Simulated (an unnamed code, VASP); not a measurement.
## LaBi in two plane-wave programs

Aim: how closely do two programs agree when they are given the same cell, functional and k mesh?

Method: plane waves, with VASP 6.6.1 beside it; relaxation of cell and atoms at PBEsol, in the unnamed code.

The database entry behind the starting cell differs from later determinations by our own check (about 0.2 % short), so it need not match the best structure at ambient conditions.

**1. Starting point**

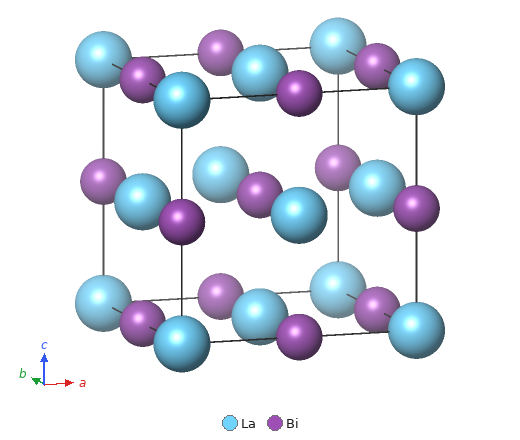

The cell as given, slightly off an axis (lanthanum blue, bismuth purple). This picture shows the conventional cell, with its axes. Some periodic images of atoms are drawn too.

**2. The unnamed code: relaxation of cell and atoms, PBEsol**

The unnamed code runs on its default PAW (the set named soft_2) files.

The relaxed volume is the usual yardstick between codes: its relative difference is about their pressure difference at one cell divided by the bulk modulus.

input.yaml

```yaml
crystal:
  lattice:
    - [0.0, 3.2825, 3.2825]
    - [3.2825, 0.0, 3.2825]
    - [3.2825, 3.2825, 0.0]
  atoms:
    - { symbol: La, position: [0.0, 0.0, 0.0] }
    - { symbol: Bi, position: [0.5, 0.5, 0.5] }
hamiltonian:
  xc: pbesol
  pseudopotentials: { kind: paw }
kpoints:
  mp_grid: { grid: [7, 7, 7] }
scf:
  occupations: { method: fermi_dirac, width: 0.05 }
relax:
  f_tol: 0.01
  max_steps: 60
  cell: { stress_tol: 0.05 }
output:
  forces: true
  stress: true
```

Command:

```console
dft run input.yaml --threads 4 --pin off --max-ram 9216MiB --backend cpu --events-out ev --progress --plain --runs-dir out
```

Numbers of over 12 decimals in the logs are rounded to 6 here.

The log of the run:

```text
Engine: dft, aarch64-unknown-linux-gnu
Pseudopotentials: kind: paw
Pseudopotential: La, paw, valence charge 11, recommended cutoff 420 eV (normal), La.paw
Pseudopotential: Bi, paw, valence charge 15, recommended cutoff 420 eV (normal), Bi.paw
Functional definition: PBEsol
  exchange = pbesol_x
  correlation = pbesol_c
Crystal: 2 atoms, lattice volume = 70.737 Å³
Basis set: ecut = 420 eV, 1411 PW (Γ), exchange–correlation on 64×64×64 points (8 copies of the dense FFT grid, shifted against one another)
Bands: 17, of which v1, the nominal top of the filled ones, is band 13 counted from 1 (12 counted from 0)
Symmetry: 48 space group operations
Space group: Fm-3m (ITA 225), of the structure as read, at distance tolerance 4.1e-5 Å
k-points: 20 of 343
Non-local potential: La, projectors of the file, l = 0: 3, l = 1: 2, l = 2: 2, l = 3: 3
Non-local potential: Bi, projectors of the file, l = 0: 2, l = 1: 2, l = 2: 2, l = 3: 2
PAW form: soft (Blöchl's): semilocal exchange-correlation on the pseudo side does not see the compensation charge
PAW frozen core: La, regenerated for the run's functional, and the local potential with it (the file was generated under x = pbe(κ = 0.804, μ = 0.219515), c = pbe(β = 0.066725))
PAW frozen core: Bi, regenerated for the run's functional, and the local potential with it (the file was generated under x = pbe(κ = 0.804, μ = 0.219515), c = pbe(β = 0.066725))
PAW one-centre angular grid: La, 590 points (default); XC on 64 Gauss nodes
PAW one-centre angular grid: Bi, 590 points (default); XC on 64 Gauss nodes
Initial density: superposition of atomic densities (neutral atoms: chi_scale 0, normalization atom), corrected by the library's trained network
Initial wavefunctions: pseudopotential atomic-orbital guess
Functional: x = pbesol(κ = 0.804, μ = 0.123457), c = pbesol(β = 0.046)
SCF iter   1: F=—  HF=-18405.400971 eV  |F-HF|=—  |Δ(HF+E_count)|=         —  Δρ=1.79e-3  dr2=3.75e-3  ethr=1.77e-3  ⟨swp⟩=4.2  Hψ=1427  notcnv=0
preconditioner: auto → none  [insulator: Δε(μ)=0.246 eV  Ē_g=16.026 eV  σ=0.050 eV  W_gap=0.74  n_scr=14 (ndim 8)  ℏωp=21.6 eV  f_vac=0.000  D(μ)=0.31/eV (n_scr^D=0)  ε∞_Penn≈2.8]
SCF iter   2: F=—  HF=-18405.400801 eV  |F-HF|=—  |Δ(HF+E_count)|=   1.70e-4  Δρ=9.19e-4  dr2=8.05e-4  ethr=1.44e-5  ⟨swp⟩=2.1  Hψ=842  notcnv=0
SCF iter   3: F=—  HF=-18405.400693 eV  |F-HF|=—  |Δ(HF+E_count)|=   1.08e-4  Δρ=3.98e-4  dr2=9.73e-5  ethr=3.10e-6  ⟨swp⟩=3.0  Hψ=687  notcnv=0
SCF iter   4: F=—  HF=-18405.400676 eV  |F-HF|=—  |Δ(HF+E_count)|=   1.71e-5  Δρ=1.78e-4  dr2=1.73e-5  ethr=3.74e-7  ⟨swp⟩=2.9  Hψ=581  notcnv=0
SCF iter   5: F=—  HF=-18405.400681 eV  |F-HF|=—  |Δ(HF+E_count)|=   5.27e-6  Δρ=4.22e-5  dr2=8.67e-7  ethr=6.66e-8  ⟨swp⟩=2.5  Hψ=510  notcnv=0
SCF iter   6: F=-18405.400682 eV  HF=-18405.400682 eV  |F-HF|=6.44e-9  |Δ(HF+E_count)|=   5.25e-7  Δρ=6.20e-6  dr2=3.02e-8  ethr=3.85e-10  ⟨swp⟩=4.0  Hψ=1677  notcnv=0
SCF 1 converged in 6 iterations: F = -18405.400682 eV  dr2 = 3.02e-8
  greatest PAW one-centre occupation: 0.986 electrons in one spin orbital (limit 2), on the Bi atom at site 1 (counted from 0), in its partial waves of l = 2
relax step   1: F+E_penalty+E_count = -18405.40068182 eV  Δ(F+E_penalty+E_count) = +0.000e0 eV  max|allowed force component| = 6.416e-29 eV/Å  Δτ_max = 0.0000 Å  P = -0.169 GPa  Ω = 70.737 Å³  (6 SCF iters, dr2 threshold 1.00e-7 eV, accepted)
[...]
relax step   2: F+E_penalty+E_count = -18405.40078718 eV  Δ(F+E_penalty+E_count) = -1.054e-4 eV  max|allowed force component| = 2.173e-29 eV/Å  Δτ_max = 0.0000 Å  P = +0.102 GPa  Ω = 70.373 Å³  energy of the carried Pulay correction = +2.799e-5 eV  (4 SCF iters, dr2 threshold 7.18e-8 eV, accepted)
[...]
relax step   3: F+E_penalty+E_count = -18405.40081998 eV  Δ(F+E_penalty+E_count) = -3.280e-5 eV  max|allowed force component| = 4.178e-29 eV/Å  Δτ_max = 0.0000 Å  P = -0.000 GPa  Ω = 70.510 Å³  energy of the carried Pulay correction = +1.747e-5 eV  (4 SCF iters, dr2 threshold 2.62e-8 eV, accepted)
[...]
relax step   4: F+E_penalty+E_count = -18405.40080709 eV  Δ(F+E_penalty+E_count) = +1.289e-5 eV  max|allowed force component| = 1.892e-29 eV/Å  Δτ_max = 0.0000 Å  P = -0.001 GPa  Ω = 70.510 Å³  stress off target by 5.32e-4 GPa  SCF on the basis re-selected at this cell (its energy is not comparable with the rows above)  (5 SCF iters)
basis re-selected at this cell: Δ(F+E_penalty+E_count) = +1.289e-5 eV, ΔP = -0.000 GPa vs the last step (what re-selecting the basis moved, of the pressure what is left beyond the Pulay correction that the steps carried, after the strain that the cell walked since its last selection, with what the two solves' SCF thresholds leave and, on support functions, any second-order correction that the steps lacked; it is no m [...]
SCF converged after 5 iterations
Free energy (F): -18405.400807 eV
Harris-Foulkes:  -18405.400807 eV  (|F-HF|=2.18e-11)
Internal energy: -18405.398133 eV  (E = F + TS)
E sigma→0 (E₀):  -18405.399470 eV
Entropy (-TS):   -0.002674 eV (-1.337 meV/atom)
Fermi energy:    10.123493 eV
--- Per-component energies (eV) ---
  E_band       = -143.994871
  E_kinetic    = 496.317638
  E_local      = -1936.979610  (includes V_loc(G=0)·N_el)
  E_nonlocal   = 656.786236
  E_hartree    = 641.998525
  E_xc         = -288.013132
  E_vxc        = -290.855388  (∫ρ·V_xc dr)
  E_paw        = -15839.332560  (= ΣΔE_a)
  E_vpaw       = -353.260218  (= ΣTr[D̂ρ^β])
  E_aug_tail   = -0.000475  (compensation charges beyond the density's cutoff)
  E_ewald      = -2136.434016
  E_core_change = 0.259262  (= ΣΔE_core)
  E_smearing   = -0.002674  (= −TS)
  E_closure    = 0.000000  (closes the sum)
  Σ components = -18405.400807   (vs F -18405.400807, Δ=0.00e0)
--- Forces (eV/Å), atoms counted from 1 ---
  atom   1  La    -0.00000000     0.00000000     0.00000000
  atom   2  Bi     0.00000000    -0.00000000     0.00000000
  max |Σ_I F_I| component: 3.79e-29 eV/Å
--- Stress (GPa, compression-positive) ---
       -0.000532      -0.000000      -0.000000
       -0.000000      -0.000532      -0.000000
       -0.000000      -0.000000      -0.000532
  P = ⅓ Tr σ = -0.0005 GPa (-0.005 kbar)
--- Relaxed structure (3 steps of the walk, 3 accepted, 1 SCFs on fresh bases) ---
  F+E_penalty+E_count = -18405.40080709 eV   max|allowed force component| = 1.892e-29 eV/Å   (the final SCF, on the basis selected at the relaxed cell)
  cell:  # Å, volume = 70.5096 Å³
    - [0, 3.278985, 3.278985]
    - [3.278985, 0, 3.278985]
    - [3.278985, 3.278985, 0]
  atoms:
    - { symbol: La, position: [0, 0, 0] }
    - { symbol: Bi, position: [0.5, 0.5, 0.5] }
```

Wall time 1.6 s (4 threads of Arm Neoverse V2, shared host); peak memory 0.54 GiB; 5.4 s of CPU time.

**3. VASP: relaxation of cell and atoms, PBEsol**

The same cell, functional, mesh and smearing now go to VASP, with its own data sets and cutoff.

Lines of VASP's logs that name or quote its potential files are left out.

INCAR

```
SYSTEM = LaBi
PREC = Accurate
ENCUT = 520
EDIFF = 1E-06
NELM = 100
ISMEAR = -1
SIGMA = 0.05
LREAL = .FALSE.
ALGO = Normal
GGA = PS
NBANDS = 19
LORBIT = 11
LWAVE = .FALSE.
LCHARG = .FALSE.
KPAR = 2
IBRION = 2
NSW = 60
ISIF = 3
EDIFFG = -0.01
```

POSCAR

```
LaBi
1.0
    0.0000000000      3.2825000000      3.2825000000
    3.2825000000      0.0000000000      3.2825000000
    3.2825000000      3.2825000000      0.0000000000
La Bi
1 1
Direct
    0.0000000000      0.0000000000      0.0000000000
    0.5000000000      0.5000000000      0.5000000000
```

KPOINTS

```
Automatic mesh
0
Gamma
7 7 7
0 0 0
```

The projector-augmented-wave data sets are La and Bi_d (PBE family, release 64).

Command:

```console
mpirun -np 2 vasp_std
```

The log of the run:

```text
[banner, memory and clock lines left out]
running    2 mpi-ranks, on    1 nodes
 distrk:  each k-point on    1 cores,    2 groups
 distr:  one band on    1 cores,    1 groups

 POSCAR found type information on POSCAR LaBi
 POSCAR found :  2 types and       2 ions
|                                                                             |
|               ----> ADVICE to this user running VASP <----                  |
|                                                                             |
|     You enforced a specific xc type in the INCAR file but a different       |
|     [... a line on the potential file left out ...]
|     I HOPE YOU KNOW WHAT YOU ARE DOING!                                     |
|                                                                             |

 LDA part: xc-table for (Slater+PW92), standard interpolation
 POSCAR, INCAR and KPOINTS ok, starting setup
 FFT: planning ... GRIDC
 FFT: planning ... GRID_SOFT
 FFT: planning ... GRID
 WAVECAR not read
 entering main loop
       N       E                     dE             d eps       ncg     rms          rms(c)
DAV:   1     0.275479125949E+03    0.27548E+03   -0.11608E+04   760   0.195E+03
DAV:   2     0.183659687359E+02   -0.25711E+03   -0.25071E+03   968   0.365E+02
DAV:   3    -0.982728384347E+01   -0.28193E+02   -0.27723E+02  1003   0.164E+02
DAV:   4    -0.117595734505E+02   -0.19323E+01   -0.17280E+01  1434   0.351E+01
DAV:   5    -0.118518734495E+02   -0.92300E-01   -0.92261E-01  1128   0.574E+00    0.276E+00
DAV:   6    -0.117971723744E+02    0.54701E-01   -0.15853E-01  1482   0.298E+00    0.156E+00
DAV:   7    -0.117740102889E+02    0.23162E-01   -0.66457E-02  1232   0.264E+00    0.380E-01
DAV:   8    -0.117754395189E+02   -0.14292E-02   -0.46330E-03  1317   0.494E-01    0.213E-01
DAV:   9    -0.117766089471E+02   -0.11694E-02   -0.43944E-03  1176   0.429E-01    0.571E-02
DAV:  10    -0.117768367466E+02   -0.22780E-03   -0.84970E-04  1426   0.158E-01    0.445E-02
DAV:  11    -0.117769435841E+02   -0.10684E-03   -0.41786E-04  1112   0.965E-02    0.186E-02
DAV:  12    -0.117769655105E+02   -0.21926E-04   -0.22952E-04  1424   0.707E-02    0.519E-03
DAV:  13    -0.117769653959E+02    0.11455E-06   -0.95769E-06  1144   0.194E-02
   1 F= -.11776965E+02 E0= -.11775634E+02  d E =-.117770E+02
 curvature:   0.00 expect dE= 0.000E+00 dE for cont linesearch  0.000E+00
 trial: gam= 0.00000 g(F)=  0.466E-60 g(S)=  0.101E-02 ort = 0.000E+00 (trialstep = 0.100E+01)
 search vector abs. value=  0.101E-02
 bond charge predicted
       N       E                     dE             d eps       ncg     rms          rms(c)
DAV:   1    -0.117964004289E+02   -0.19435E-01   -0.55352E-01  1089   0.915E+00    0.706E-01
DAV:   2    -0.117799919342E+02    0.16408E-01   -0.39570E-02  1222   0.274E+00    0.279E-01
DAV:   3    -0.117770699245E+02    0.29220E-02   -0.14066E-02  1178   0.145E+00    0.321E-02
DAV:   4    -0.117770972751E+02   -0.27351E-04   -0.57019E-04  1311   0.232E-01    0.242E-02
DAV:   5    -0.117771073877E+02   -0.10113E-04   -0.11087E-04  1337   0.860E-02    0.126E-02
DAV:   6    -0.117771153340E+02   -0.79463E-05   -0.27754E-05  1335   0.351E-02    0.692E-03
DAV:   7    -0.117771196661E+02   -0.43321E-05   -0.11735E-05  1431   0.255E-02    0.405E-03
DAV:   8    -0.117771194963E+02    0.16978E-06   -0.18225E-06   996   0.976E-03
   2 F= -.11777119E+02 E0= -.11775770E+02  d E =-.154100E-03
 trial-energy change:   -0.000154  1 .order   -0.000117   -0.001013    0.000779
 step:   0.5952(harm=  0.5654)  dis= 0.00000  next Energy=   -11.777275 (dE=-0.309E-03)
 bond charge predicted
       N       E                     dE             d eps       ncg     rms          rms(c)
DAV:   1    -0.117804230940E+02   -0.33034E-02   -0.91050E-02  1092   0.375E+00    0.285E-01
DAV:   2    -0.117777482523E+02    0.26748E-02   -0.65132E-03  1242   0.112E+00    0.112E-01
DAV:   3    -0.117772693387E+02    0.47891E-03   -0.22586E-03  1152   0.587E-01    0.125E-02
DAV:   4    -0.117772696678E+02   -0.32906E-06   -0.84047E-05  1271   0.900E-02    0.963E-03
DAV:   5    -0.117772669889E+02    0.26788E-05   -0.21403E-05  1222   0.376E-02    0.486E-03
DAV:   6    -0.117772654115E+02    0.15775E-05   -0.46115E-06  1018   0.165E-02    0.275E-03
DAV:   7    -0.117772645703E+02    0.84118E-06   -0.18715E-06   844   0.124E-02
   3 F= -.11777265E+02 E0= -.11775924E+02  d E =-.299174E-03
 curvature:  -0.28 expect dE=-0.679E-06 dE for cont linesearch -0.679E-06
 trial: gam= 0.00000 g(F)=  0.726E-58 g(S)=  0.242E-05 ort =-0.495E-04 (trialstep = 0.919E+00)
 search vector abs. value=  0.242E-05
 reached required accuracy - stopping structural energy minimisation
```

OUTCAR, selected parts (step 3):

```text
ion  position               nearest neighbor table
   1  0.000  0.000  0.000-   2 3.28   2 3.28   2 3.28   2 3.28   2 3.28   2 3.28
   2  0.500  0.500  0.500-   1 3.28   1 3.28   1 3.28   1 3.28   1 3.28   1 3.28

  LATTYP: Found a face centered cubic cell.
 ALAT       =     6.5650000000

 Subroutine GETGRP returns: Found 48 space group operations
 (whereof 48 operations were pure point group operations)

The static configuration has the point symmetry O_h .

 Found     20 irreducible k-points:

   k-points           NKPTS =     20   k-points in BZ     NKDIM =     20   number of bands    NBANDS=     19

   dimension x,y,z NGX =    36 NGY =   36 NGZ =   36
   dimension x,y,z NGXF=    72 NGYF=   72 NGZF=   72

   ENCUT  =  520.0 eV  38.22 Ry    6.18 a.u.   8.63  8.63  8.63*2*pi/ulx,y,z

   NELECT =      26.0000    total number of electrons

 k-points in reciprocal lattice and weights: Automatic mesh
   0.00000000  0.00000000  0.00000000       0.003
   0.14285714  0.00000000  0.00000000       0.023
   0.28571429  0.00000000  0.00000000       0.023
   0.42857143  0.00000000  0.00000000       0.023
   0.14285714  0.14285714  0.00000000       0.017
   0.28571429  0.14285714  0.00000000       0.070
   0.42857143  0.14285714  0.00000000       0.070
  -0.42857143  0.14285714  0.00000000       0.070
  -0.28571429  0.14285714  0.00000000       0.070
[...]
-0.42857143  0.42857143  0.14285714       0.070
  -0.28571429  0.42857143  0.14285714       0.070

 average (electrostatic) potential at core
       1 -97.2075       2-102.6173

 E-fermi :   6.8060

 k-point     1 :       0.0000    0.0000    0.0000
  band No.  band energies     occupation
    ...
      6     -14.7189      2.00000
      7      -9.4479      2.00000
      8      -9.4479      2.00000
      9      -9.4479      2.00000
     10      -3.6571      2.00000
     11       7.1324      0.00292
     12       7.1324      0.00292
     13       7.1324      0.00292
     14       8.0596      0.00000
     15       8.0596      0.00000
    ...

 k-point     2 :       0.1429    0.0000    0.0000
  band No.  band energies     occupation
    ...
      9      -9.4406      2.00000
     10      -3.4683      2.00000
     11       5.9897      2.00000
     12       6.5126      1.99436
     13       6.5126      1.99436
     14       8.0987      0.00000
     15       8.2750      0.00000
     16       8.2750      0.00000
     17       8.8875      0.00000
     18       8.9792      0.00000
    ...

 k-point     3 :       0.2857    0.0000    0.0000
  band No.  band energies     occupation
    ...
      9      -9.4242      2.00000
     10      -3.0259      2.00000
     11       4.5287      2.00000
     12       5.7029      2.00000
     13       5.7029      2.00000
     14       8.2340      0.00000
     15       8.6532      0.00000
     16       8.6532      0.00000
     17       9.0235      0.00000
     18       9.0236      0.00000
    ...

  Total        0.0057771      0.0057771      0.0057771     -0.0000000     -0.0000000      0.0000000
  in kB        0.1315190      0.1315190      0.1315190     -0.0000000     -0.0000000      0.0000000
  external PRESSURE =       0.1315190 kB  Pullay stress =       0.0000000 kB

  energy-cutoff  :      520.00
  volume of cell :       70.38
      direct lattice vectors                 reciprocal lattice vectors
     0.000000000  3.276923372  3.276923372    -0.152582146  0.152582146  0.152582146
     3.276923372  0.000000000  3.276923372     0.152582146 -0.152582146  0.152582146
     3.276923372  3.276923372 -0.000000000     0.152582146  0.152582146 -0.152582146

 POSITION                                       TOTAL-FORCE (eV/Angst)
 -----------------------------------------------------------------------------------
      0.00000      0.00000      0.00000         0.000000      0.000000     -0.000000
      3.27692      3.27692      3.27692        -0.000000     -0.000000      0.000000
 -----------------------------------------------------------------------------------
    total drift:                                0.000000      0.000000      0.000000

  FREE ENERGIE OF THE ION-ELECTRON SYSTEM (eV)
  ---------------------------------------------------
  free  energy   TOTEN  =       -11.7772645703 eV

  energy  without entropy=      -11.7745833710  energy(sigma->0) =      -11.77592397

 reached required accuracy - stopping structural energy minimisation

 total charge
# of ion       s       p       d       f       tot
--------------------------------------------------
    1        2.028   5.629   0.703   0.121   8.481
    2        1.433   1.728   9.881   0.000  13.042
--------------------------------------------------
tot          3.462   7.357  10.584   0.121  21.523

[... 3 further parts left out ...]
```

CONTCAR:

```
LaBi
   1.00000000000000
     0.0000000000000000    3.2769233723082904    3.2769233723082904
     3.2769233723082904    0.0000000000000000    3.2769233723082904
     3.2769233723082904    3.2769233723082904   -0.0000000000000000
  La              Bi
     1     1
Direct
     0.0000000000000000    0.0000000000000000    0.0000000000000000
     0.5000000000000000    0.5000000000000000    0.5000000000000000
```

**4. Differences**

Known differences besides the PAW data sets themselves: both relaxations stop at a tolerance, which leaves soft axes loose, and VASP keeps its plane-wave basis; the cutoff is 420 eV in the unnamed code and 520 eV in VASP; the unnamed code makes its cores anew for this functional, VASP keeps those of its PBE data sets; VASP leaves aspherical gradient terms in its spheres out (LASPH is not set), the unnamed code keeps them; the unnamed code adds a Pulay correction to the stress that steers its cell, VASP none. Total energies have different zeros and are not compared.

Compared:

```tsv
quantity	unnamed code	VASP	difference
volume (Å³)	70.51	70.38	+0.19 %
edge a after relaxation, in the typed setting (Å)	4.637	4.634	+0.06 %
```

The walks stopped with 0.00 GPa left in the unnamed code and 0.01 GPa in VASP; each walk ends within a tolerance, so the volume difference is uncertain by about these residues over the bulk modulus, most in soft cells.

**5. Outcome**

| Property | Result |
| --- | --- |
| difference in volume (relaxation of cell and atoms, PBEsol) | 0.19 % |

What this shows: The difference in volume is 0.19 % (relaxation of cell and atoms, PBEsol), within the 1.2 % picked in this series as the mark of a large difference, as far as the stopping tolerances let one tell. How closely two codes agree says nothing of how well the functional describes the real material.

[Lines on the potential files, build, host, timing and source positions are cut from VASP's logs without a mark.]

[Logs are printed without paths, hosts, clocks, repeated set-up lines and the standing remarks that a program may print on its own settings, such as how far it seeks lower states.]

[Hosts, paths, dates, database ids (printed as entryN), source tags and the programs' standing remarks are cut or masked in the printed files.]
